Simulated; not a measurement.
# BN: Seebeck coefficient against doping

BN, orthorhombic, space group Fmm2 (No. 42); a = 2.493 Å, b = 6.516 Å and c = 4.311 Å. Bands from Quantum ESPRESSO (LDA, 12 × 12 × 12 k-points) were interpolated to a fine mesh. The curves assume rigid bands and one relaxation time τ for all carriers.

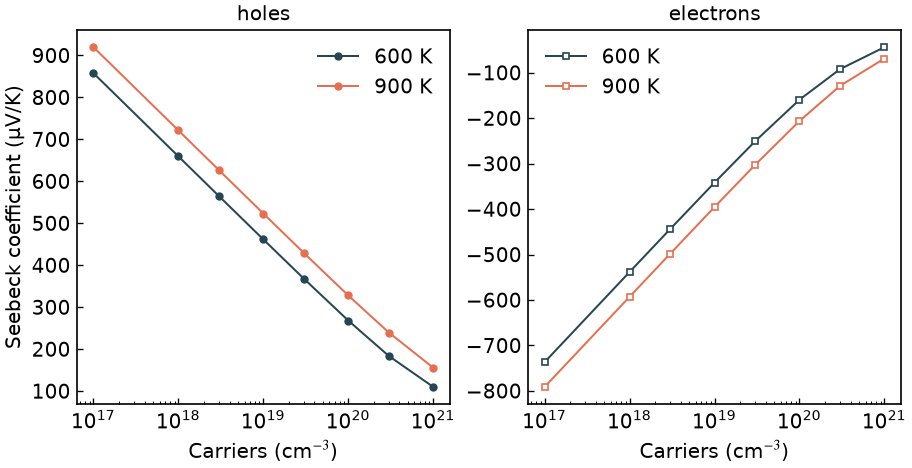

With 10²⁰ carriers per cm³ at 600 K, holes give 268 µV/K and electrons −159 µV/K. The larger value goes with the band edge that holds more states: the density-of-states masses at 300 K are 1.4 m_e for holes and 0.70 m_e for electrons, all valleys counted. Between 10¹⁸ and 10¹⁹ cm⁻³ |S| of holes falls by 198 µV/K, close to (k_B/e) ln 10 = 198 µV/K, the step per tenfold doping when carriers are few enough for Boltzmann statistics. From 10²⁰ to 10²¹ cm⁻³ |S| of holes falls by only 158 µV/K; at the heavier doping the Fermi level lies 0.20 eV inside the band. Heating from 600 to 900 K raises |S| at every doping shown. BN normally takes another structure (P6₃/mmc).

Values given without a source come from calculations.

Wall times in the study that this comes from, which may hold more runs than are used here (Quantum ESPRESSO's pw.x, LDA, BN, 2 atoms, cutoff 45 Ry), all on 4 MPI ranks of AMD EPYC 7R13 (Zen 3), shared host:

| run | k-mesh | dense mesh | runs | wall time |
| --- | --- | --- | --- | --- |
| SCF | 8×8×8 | – | 1 | 3.5 s |
| cell relaxation | 10×10×10 | – | 1 | 46 s |
| SCF | 10×10×10 | – | 1 | 6.6 s |
| states at fixed density | 12×12×12 | 12×12×12 | 1 | 7.4 s |
| bands at fixed density | – | – | 4 | 2.6 to 5.5 s each |

Each time is that of one step. Some steps read the files of earlier runs, which need not all be listed here.

[This study's Quantum ESPRESSO runs used version 7.5.]
